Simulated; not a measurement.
# How the atoms sit in SrPtAs

SrPtAs in the hexagonal space group P6₃/mmc, a = 4.240 Å and c = 8.903 Å. This is the relaxed structure, by PBEsol.

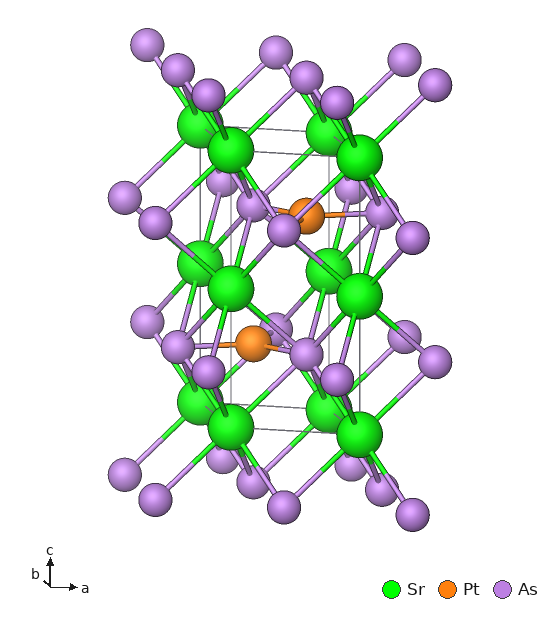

Thin lines mark the conventional cell. Atoms beyond the cell are drawn where they complete the neighbours of those inside.

Around each Sr lie six As, 3.31 Å away. Around each Pt lie three As, in a flat triangle, 2.45 Å away. Each As is bound to three Pt and six Sr. Taken together, the bonds run through the whole crystal in three dimensions.

The conventional cell holds 2 formula units in 138.6 Å³, which makes a density of 8.57 g/cm³.

Measured cost: 62 s on 4 threads of Arm Neoverse V2, shared host (cell relaxation, PBEsol, SrAsPt, 6 atoms, k-mesh 9×9×4, cutoff 1142.9 eV).
